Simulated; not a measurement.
**Run report: C₅H₈O, molecular dynamics (part 1 of 3)**

- system: C₅H₈O, SMILES C#CCCCO
- method: RKS BLYP/def2-SVP

The geometry comes from this level: PBE0-D4/def2-TZVP. Figures and captions count atoms from 1; the log counts them from 0 in places.

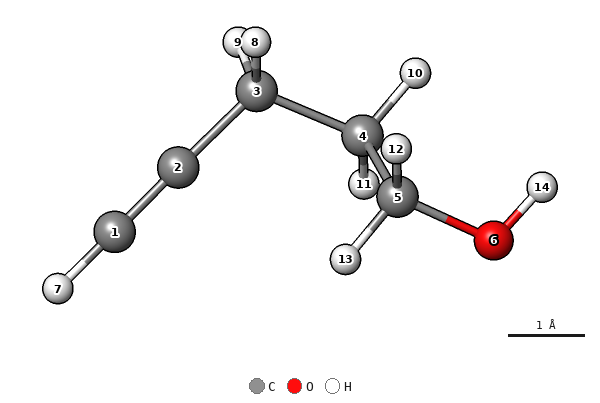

Fig. 1: The starting structure (ball-and-stick view, seen at a tilt; atoms are numbered from 1 in the order of the input). Bond lengths as drawn: C–C 1.20 to 1.53 Å, C–H 1.06 to 1.10 Å, C–O 1.41 Å and H–O 0.96 Å.

**The input**
```yaml
crystal:
  periodic: [false, false, false]
  atoms:
    - {symbol: C, position_ang: [1.229403, 1.671735, 1.889442]}
    - {symbol: C, position_ang: [0.884236, 0.595760, 1.484219]}
    - {symbol: C, position_ang: [0.468403, -0.698293, 0.968288]}
    - {symbol: C, position_ang: [0.191201, -0.687216, -0.535951]}
    - {symbol: C, position_ang: [-0.965933, 0.217253, -0.912652]}
    - {symbol: O, position_ang: [-1.193041, 0.261302, -2.304227]}
    - {symbol: H, position_ang: [1.536111, 2.622819, 2.255188]}
    - {symbol: H, position_ang: [-0.427858, -1.025108, 1.508366]}
    - {symbol: H, position_ang: [1.246513, -1.434411, 1.192459]}
    - {symbol: H, position_ang: [-0.028983, -1.713596, -0.852417]}
    - {symbol: H, position_ang: [1.085173, -0.365645, -1.076815]}
    - {symbol: H, position_ang: [-1.873049, -0.094133, -0.372877]}
    - {symbol: H, position_ang: [-0.747811, 1.243532, -0.610192]}
    - {symbol: H, position_ang: [-1.417166, -0.623300, -2.603933]}
basis:
  gaussian: {orbitals: def2-SVP}
hamiltonian: {xc: {name: BLYP}}
md: {timestep: 1 fs, n_steps: 50, ensemble: nve, temperature: 300, initial_velocities: maxwell_boltzmann, seed: 529}
```

Run on 4 threads of Arm Neoverse V1, 23 GiB of memory available, shared host.

Launched with:
```bash
dft run in.yaml --threads 4 --pin off --events-out ev --progress --plain --max-ram 10444MiB
```

**What the program printed**
```
Functional definition: BLYP
  name "BLYP"
  cite "Becke, Phys. Rev. A 38, 3098 (1988) doi:10.1103/PhysRevA.38.3098"
  cite "Lee, Yang & Parr, Phys. Rev. B 37, 785 (1988) doi:10.1103/PhysRevB.37.785"
  parameter beta = 0.0042
  parameter a = 0.04918
  parameter b = 0.132
  parameter c = 0.2533
  parameter d = 0.349
  exchange = b88_x(beta = beta)
  correlation = lyp_c(a = a, b = b, c = c, d = d)
1397 factors; their error is unknown
mean field evaluation 1: about -7337.5582 eV, gradient 7.5e1 eV
mean field evaluation 2: about -7322.2493 eV, gradient 1.1e2 eV
mean field evaluation 4: about -7351.1476 eV, gradient 1.4e1 eV
mean field evaluation 8: about -7351.6001 eV, gradient 3.1e-1 eV
mean field evaluation 16: about -7351.5403 eV, gradient 2.5e-4 eV
mean field -7351.54029926 eV, -270.1641229448 hartree, gradient 3.9e-5 eV, S^2 0.000000; 0 other end points of the search recorded, 0 dependent functions left out
the calculation of the forces begins
reference -7351.54062311 eV, -270.1641348461 hartree; 23, 23 occupied and 101, 101 virtual orbitals, 1397 factors
md step     0: t =     0.00 fs  T =   300.0 K  F+E_penalty+E_count = -7351.54029926 eV  E_kin = 0.465336 eV  conserved = -7351.07496326 eV  (29 SCF iters)
these checks for a lower state are left out or cut short: starts, cluster_reference, orbital_swaps, neighbouring_geometries, increment
1397 factors; their error is unknown
mean field -7351.49713974 eV, -270.1625368618 hartree, gradient 1.2e-5 eV, S^2 0.000000; 0 other end points of the search recorded, 0 dependent functions left out
the calculation of the forces begins
reference -7351.49746453 eV, -270.1625487974 hartree; 23, 23 occupied and 101, 101 virtual orbitals, 1397 factors
md step     1: t =     1.00 fs  T =   274.3 K  F+E_penalty+E_count = -7351.49713974 eV  E_kin = 0.425451 eV  conserved = -7351.07168830 eV  (33 SCF iters)
[... from here on the SCF iterations and repeated set-up lines of each step are left out, up to the last step ...]
md step     2: t =     2.00 fs  T =   233.7 K  F+E_penalty+E_count = -7351.43020279 eV  E_kin = 0.362519 eV  conserved = -7351.06768389 eV  (33 SCF iters)
md step     3: t =     3.00 fs  T =   210.6 K  F+E_penalty+E_count = -7351.39580545 eV  E_kin = 0.326630 eV  conserved = -7351.06917562 eV  (32 SCF iters)
md step     4: t =     4.00 fs  T =   196.6 K  F+E_penalty+E_count = -7351.37640586 eV  E_kin = 0.304973 eV  conserved = -7351.07143253 eV  (32 SCF iters)
md step     5: t =     5.00 fs  T =   172.8 K  F+E_penalty+E_count = -7351.33834285 eV  E_kin = 0.268065 eV  conserved = -7351.07027776 eV  (33 SCF iters)
md step     6: t =     6.00 fs  T =   145.0 K  F+E_penalty+E_count = -7351.29310993 eV  E_kin = 0.224965 eV  conserved = -7351.06814491 eV  (33 SCF iters)
md step     7: t =     7.00 fs  T =   131.8 K  F+E_penalty+E_count = -7351.27136521 eV  E_kin = 0.204489 eV  conserved = -7351.06687643 eV  (33 SCF iters)
md step     8: t =     8.00 fs  T =   146.8 K  F+E_penalty+E_count = -7351.29432439 eV  E_kin = 0.227780 eV  conserved = -7351.06654459 eV  (33 SCF iters)
md step     9: t =     9.00 fs  T =   192.4 K  F+E_penalty+E_count = -7351.36673802 eV  E_kin = 0.298448 eV  conserved = -7351.06829028 eV  (33 SCF iters)
md step    10: t =    10.00 fs  T =   249.5 K  F+E_penalty+E_count = -7351.45971194 eV  E_kin = 0.387050 eV  conserved = -7351.07266225 eV  (33 SCF iters)
md step    11: t =    11.00 fs  T =   279.5 K  F+E_penalty+E_count = -7351.50898769 eV  E_kin = 0.433570 eV  conserved = -7351.07541733 eV  (33 SCF iters)
md step    12: t =    12.00 fs  T =   261.9 K  F+E_penalty+E_count = -7351.47830640 eV  E_kin = 0.406237 eV  conserved = -7351.07206961 eV  (33 SCF iters)
md step    13: t =    13.00 fs  T =   226.1 K  F+E_penalty+E_count = -7351.41784210 eV  E_kin = 0.350694 eV  conserved = -7351.06714815 eV  (33 SCF iters)
md step    14: t =    14.00 fs  T =   211.4 K  F+E_penalty+E_count = -7351.39650685 eV  E_kin = 0.327917 eV  conserved = -7351.06858998 eV  (33 SCF iters)
md step    15: t =    15.00 fs  T =   209.2 K  F+E_penalty+E_count = -7351.39669265 eV  E_kin = 0.324428 eV  conserved = -7351.07226454 eV  (33 SCF iters)
md step    16: t =    16.00 fs  T =   189.4 K  F+E_penalty+E_count = -7351.36545085 eV  E_kin = 0.293803 eV  conserved = -7351.07164758 eV  (33 SCF iters)
md step    17: t =    17.00 fs  T =   153.7 K  F+E_penalty+E_count = -7351.30683220 eV  E_kin = 0.238357 eV  conserved = -7351.06847471 eV  (32 SCF iters)
md step    18: t =    18.00 fs  T =   128.2 K  F+E_penalty+E_count = -7351.26556184 eV  E_kin = 0.198891 eV  conserved = -7351.06667106 eV  (33 SCF iters)
md step    19: t =    19.00 fs  T =   130.8 K  F+E_penalty+E_count = -7351.27004007 eV  E_kin = 0.202841 eV  conserved = -7351.06719880 eV  (33 SCF iters)
md step    20: t =    20.00 fs  T =   158.1 K  F+E_penalty+E_count = -7351.31406717 eV  E_kin = 0.245223 eV  conserved = -7351.06884419 eV  (33 SCF iters)
md step    21: t =    21.00 fs  T =   194.0 K  F+E_penalty+E_count = -7351.37189882 eV  E_kin = 0.300918 eV  conserved = -7351.07098130 eV  (33 SCF iters)
md step    22: t =    22.00 fs  T =   219.0 K  F+E_penalty+E_count = -7351.41184368 eV  E_kin = 0.339768 eV  conserved = -7351.07207608 eV  (33 SCF iters)
md step    23: t =    23.00 fs  T =   226.2 K  F+E_penalty+E_count = -7351.42102665 eV  E_kin = 0.350917 eV  conserved = -7351.07010921 eV  (33 SCF iters)
md step    24: t =    24.00 fs  T =   231.8 K  F+E_penalty+E_count = -7351.42787331 eV  E_kin = 0.359537 eV  conserved = -7351.06833640 eV  (33 SCF iters)
md step    25: t =    25.00 fs  T =   246.8 K  F+E_penalty+E_count = -7351.45398240 eV  E_kin = 0.382767 eV  conserved = -7351.07121571 eV  (33 SCF iters)
md step    26: t =    26.00 fs  T =   249.4 K  F+E_penalty+E_count = -7351.46034223 eV  E_kin = 0.386813 eV  conserved = -7351.07352944 eV  (33 SCF iters)
md step    27: t =    27.00 fs  T =   221.3 K  F+E_penalty+E_count = -7351.41441987 eV  E_kin = 0.343214 eV  conserved = -7351.07120630 eV  (33 SCF iters)
md step    28: t =    28.00 fs  T =   178.8 K  F+E_penalty+E_count = -7351.34572352 eV  E_kin = 0.277263 eV  conserved = -7351.06846021 eV  (33 SCF iters)
md step    29: t =    29.00 fs  T =   146.1 K  F+E_penalty+E_count = -7351.29431965 eV  E_kin = 0.226558 eV  conserved = -7351.06776152 eV  (33 SCF iters)
md step    30: t =    30.00 fs  T =   132.7 K  F+E_penalty+E_count = -7351.27361621 eV  E_kin = 0.205906 eV  conserved = -7351.06770997 eV  (33 SCF iters)
md step    31: t =    31.00 fs  T =   139.9 K  F+E_penalty+E_count = -7351.28509297 eV  E_kin = 0.216970 eV  conserved = -7351.06812268 eV  (33 SCF iters)
md step    32: t =    32.00 fs  T =   161.9 K  F+E_penalty+E_count = -7351.32123254 eV  E_kin = 0.251120 eV  conserved = -7351.07011276 eV  (33 SCF iters)
md step    33: t =    33.00 fs  T =   181.6 K  F+E_penalty+E_count = -7351.35375527 eV  E_kin = 0.281651 eV  conserved = -7351.07210400 eV  (33 SCF iters)
md step    34: t =    34.00 fs  T =   185.2 K  F+E_penalty+E_count = -7351.35798252 eV  E_kin = 0.287220 eV  conserved = -7351.07076231 eV  (33 SCF iters)
md step    35: t =    35.00 fs  T =   185.2 K  F+E_penalty+E_count = -7351.35539085 eV  E_kin = 0.287343 eV  conserved = -7351.06804776 eV  (33 SCF iters)
md step    36: t =    36.00 fs  T =   201.3 K  F+E_penalty+E_count = -7351.38196019 eV  E_kin = 0.312217 eV  conserved = -7351.06974366 eV  (33 SCF iters)
md step    37: t =    37.00 fs  T =   219.7 K  F+E_penalty+E_count = -7351.41387243 eV  E_kin = 0.340797 eV  conserved = -7351.07307582 eV  (31 SCF iters)
md step    38: t =    38.00 fs  T =   212.6 K  F+E_penalty+E_count = -7351.40246609 eV  E_kin = 0.329753 eV  conserved = -7351.07271259 eV  (32 SCF iters)
md step    39: t =    39.00 fs  T =   179.7 K  F+E_penalty+E_count = -7351.34855387 eV  E_kin = 0.278746 eV  conserved = -7351.06980743 eV  (33 SCF iters)
md step    40: t =    40.00 fs  T =   145.6 K  F+E_penalty+E_count = -7351.29330053 eV  E_kin = 0.225862 eV  conserved = -7351.06743840 eV  (33 SCF iters)
md step    41: t =    41.00 fs  T =   132.9 K  F+E_penalty+E_count = -7351.27320717 eV  E_kin = 0.206139 eV  conserved = -7351.06706820 eV  (33 SCF iters)
md step    42: t =    42.00 fs  T =   145.4 K  F+E_penalty+E_count = -7351.29444216 eV  E_kin = 0.225540 eV  conserved = -7351.06890264 eV  (33 SCF iters)
md step    43: t =    43.00 fs  T =   165.7 K  F+E_penalty+E_count = -7351.32889657 eV  E_kin = 0.256947 eV  conserved = -7351.07194967 eV  (33 SCF iters)
md step    44: t =    44.00 fs  T =   168.1 K  F+E_penalty+E_count = -7351.33349128 eV  E_kin = 0.260723 eV  conserved = -7351.07276828 eV  (33 SCF iters)
md step    45: t =    45.00 fs  T =   150.5 K  F+E_penalty+E_count = -7351.30224629 eV  E_kin = 0.233443 eV  conserved = -7351.06880361 eV  (33 SCF iters)
md step    46: t =    46.00 fs  T =   148.5 K  F+E_penalty+E_count = -7351.29558066 eV  E_kin = 0.230274 eV  conserved = -7351.06530618 eV  (33 SCF iters)
md step    47: t =    47.00 fs  T =   187.9 K  F+E_penalty+E_count = -7351.36073870 eV  E_kin = 0.291463 eV  conserved = -7351.06927523 eV  (32 SCF iters)
md step    48: t =    48.00 fs  T =   236.2 K  F+E_penalty+E_count = -7351.44118341 eV  E_kin = 0.366436 eV  conserved = -7351.07474696 eV  (33 SCF iters)
md step    49: t =    49.00 fs  T =   246.4 K  F+E_penalty+E_count = -7351.45624642 eV  E_kin = 0.382202 eV  conserved = -7351.07404466 eV  (33 SCF iters)
these checks for a lower state are left out or cut short: starts, cluster_reference, orbital_swaps, neighbouring_geometries, increment
1397 factors; their error is unknown
mean field -7351.40943649 eV, -270.1593138269 hartree, gradient 1.4e-5 eV, S^2 0.000000; 0 other end points of the search recorded, 0 dependent functions left out
the calculation of the forces begins
reference -7351.40977311 eV, -270.1593261974 hartree; 23, 23 occupied and 101, 101 virtual orbitals, 1397 factors
1397 factors; their error is unknown
mean field evaluation 416: about -7351.4094 eV, gradient 2.1e-5 eV
mean field -7351.40943649 eV, -270.1593138269 hartree, gradient 2.1e-5 eV, S^2 0.000000; 1 other end points of the search recorded, 0 dependent functions left out
the calculation of the forces begins
reference -7351.40977311 eV, -270.1593261974 hartree; 23, 23 occupied and 101, 101 virtual orbitals, 1397 factors
md step    50: t =    50.00 fs  T =   218.9 K  F+E_penalty+E_count = -7351.40943649 eV  E_kin = 0.339501 eV  conserved = -7351.06993538 eV  (31 SCF iters)
```

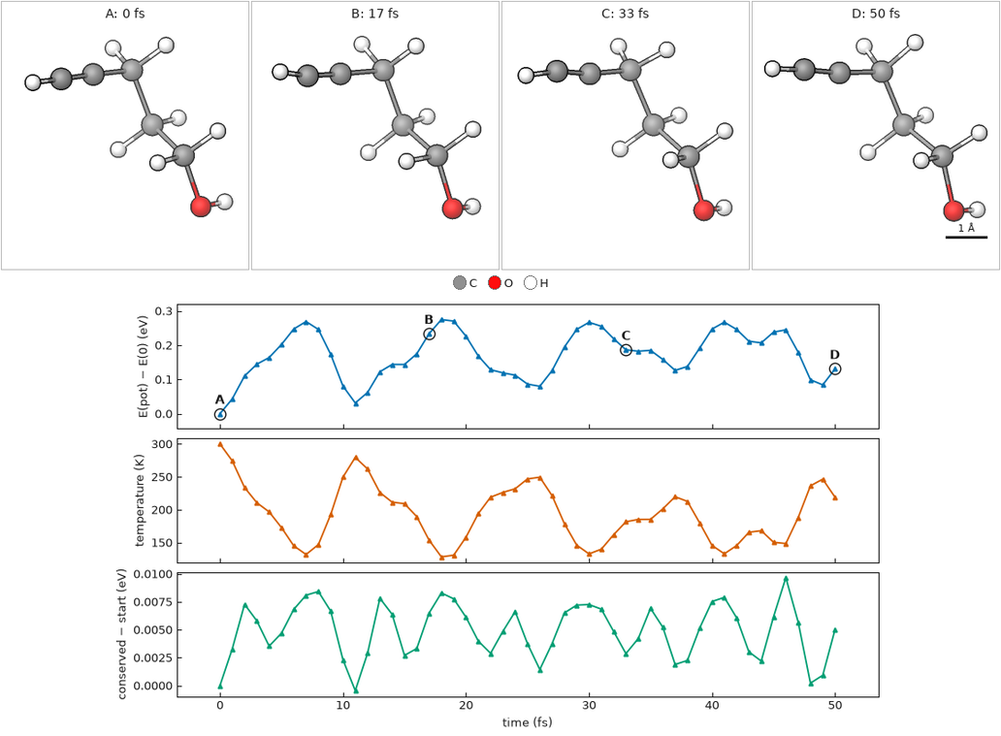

Fig. 2: Frames of the molecular dynamics (ball-and-stick, seen at a tilt) above the curves, on which the letters mark them. The trajectory kept here has 51 frames over 50 fs. The temperature starts at 300 K, ranges from 128 to 300 K and averages 184 K over the second half. The potential energy ends 0.131 eV above its first value. The conserved quantity stays within 0.01 eV. After an unweighted best fit of the last frame on the first, the root-mean-square displacement is 0.22 Å, and H7 has moved furthest (0.41 Å).

```
Total energy: -7351.40977311 eV, -270.1593261974 hartree
Atom 0 at     1.395686     1.665732     2.109790 Å, force     0.080546     0.242337    -0.079565 eV/Å
Atom 1 at     0.961483     0.670113     1.540537 Å, force    -0.105476     0.201659     0.026060 eV/Å
Atom 2 at     0.448511    -0.588645     0.969191 Å, force     0.236332    -1.199200     1.600315 eV/Å
Atom 3 at     0.170144    -0.675507    -0.542907 Å, force     0.283933    -0.228989    -0.860838 eV/Å
Atom 4 at    -1.104709     0.068020    -1.015954 Å, force    -0.154932     1.905634     0.514531 eV/Å
Atom 5 at    -1.229796     0.242692    -2.436614 Å, force    -0.041715    -1.001892     0.087984 eV/Å
Atom 6 at     1.790354     2.575394     2.573457 Å, force    -0.206067    -0.474443    -0.216947 eV/Å
Atom 7 at    -0.437956    -0.933970     1.617440 Å, force     0.467918     0.440473    -0.812697 eV/Å
Atom 8 at     1.216873    -1.392295     1.255030 Å, force    -0.486573     0.635160    -0.446977 eV/Å
Atom 9 at     0.093785    -1.778146    -0.813853 Å, force     0.090654     0.727815     0.088244 eV/Å
Atom 10 at     1.068644    -0.242508    -1.105510 Å, force    -0.835561    -0.434654     0.393559 eV/Å
Atom 11 at    -2.051740    -0.302580    -0.535120 Å, force     0.293661    -0.455785    -0.206220 eV/Å
Atom 12 at    -1.071315     1.146751    -0.606176 Å, force     0.216049    -0.997267    -0.428492 eV/Å
Atom 13 at    -1.412609    -0.649389    -2.837863 Å, force     0.161231     0.639151     0.341044 eV/Å
Dipole moment:    -0.061712    -0.404421     0.062883 e Å
```

**Trajectory as extended XYZ (Å, eV, eV/Å), 33 of the 51 frames kept, from step=0 to step=50**
```
14
Properties=species:S:1:pos:R:3:forces:R:3 step=0 time_fs=0.0 energy=-7351.54030 temperature=300.0
C     1.2294    1.6717    1.8894    0.4996   1.5292   0.5906
C     0.8842    0.5958    1.4842   -0.4460  -1.5033  -0.4632
C     0.4684   -0.6983    0.9683    0.1055   0.1076   0.0356
C     0.1912   -0.6872   -0.5360   -0.0337  -0.0363   0.1156
C    -0.9659    0.2173   -0.9127   -0.0742  -0.1104  -0.3100
O    -1.1930    0.2613   -2.3042    0.0930   0.8341  -0.4480
H     1.5361    2.6228    2.2552    0.1704   0.5304   0.2021
H    -0.4279   -1.0251    1.5084   -0.4419  -0.2191   0.2737
H     1.2465   -1.4344    1.1925    0.3725  -0.4179   0.1343
H    -0.0290   -1.7136   -0.8524   -0.1013  -0.4995  -0.1944
H     1.0852   -0.3656   -1.0768    0.4295   0.1389  -0.3032
H    -1.8730   -0.0941   -0.3729   -0.4704  -0.1422   0.3920
H    -0.7478    1.2435   -0.6102    0.0853   0.5268   0.1905
H    -1.4172   -0.6233   -2.6039   -0.1884  -0.7382  -0.2158
14
Properties=species:S:1:pos:R:3:forces:R:3 step=2 time_fs=2.0 energy=-7351.43020 temperature=233.7
C     1.2366    1.6749    1.8972    0.6305   1.9484   0.8598
C     0.8898    0.5966    1.4831   -0.2356  -0.7355  -0.0337
C     0.4705   -0.6786    0.9725   -1.0247  -0.9742  -0.3411
C     0.1877   -0.6931   -0.5376   -0.1871  -0.9949  -0.1376
C    -0.9639    0.2054   -0.9134   -1.0819  -1.4675  -0.6925
O    -1.1968    0.2649   -2.3109   -0.0130   0.1877  -0.3285
H     1.5432    2.6364    2.3164   -0.1272  -0.4275  -0.2530
H    -0.4506   -1.0689    1.4700    0.0179   0.3418   0.2348
H     1.1911   -1.4640    1.1714    0.8620  -0.4494   0.3125
H    -0.0159   -1.7656   -0.8775    0.1422   0.7809   0.2866
H     1.0756   -0.3471   -1.0635    0.5652   0.1125  -0.4734
H    -1.8912   -0.0608   -0.3529   -0.1178  -0.3376   0.0746
H    -0.7772    1.1899   -0.6136    0.6465   2.2480   0.6261
H    -1.4022   -0.6376   -2.6052   -0.0772  -0.2326  -0.1346
```

Cost: the run behind this (14 atoms in its input) needed 72 s of wall time on 4 threads of Arm Neoverse V1. The machine was shared with other jobs. The program was a development build.
